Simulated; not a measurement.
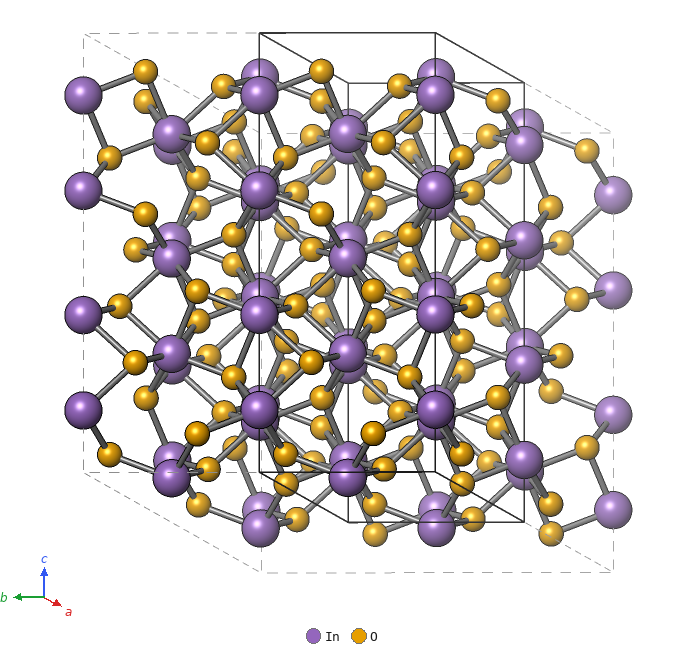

Structure drawing (ball-and-stick), viewed from a general direction. The drawing covers 2×2×1 cells, and the solid lines enclose one conventional unit cell.

Pairs joined by sticks: In–O up to 2.63 Å (cut-off distances).

The composition is In2O3.

Which textbook structure type do you recognise?

Answer. Corundum.

What are the neighbours of In?

Answer. Each In has six O. Not all metal-metal contacts are counted.

What is O bonded to?

Answer. Each O has four In.

Describe the connectivity.

Answer. The bonds build a three-dimensional framework.

It goes back to a structure as deposited in the Crystallography Open Database. The cell was then strained or its atoms displaced on purpose. The atoms were relaxed in a fixed cell with the program, DFT, PBE, plane-wave PAW, scalar-relativistic, frozen cores.

At this level of theory the cell isn't at rest (compressed, at 17 GPa), so its distances can differ from those at equilibrium, the more so the softer the solid.

Time and hardware: the run behind this (10 atoms in its input) took 16 s of wall time on 4 threads of Intel Xeon Platinum 8259CL (Skylake/Cascade Lake), with a peak memory of 0.69 GiB. The host was shared with other jobs. The program was a development build.
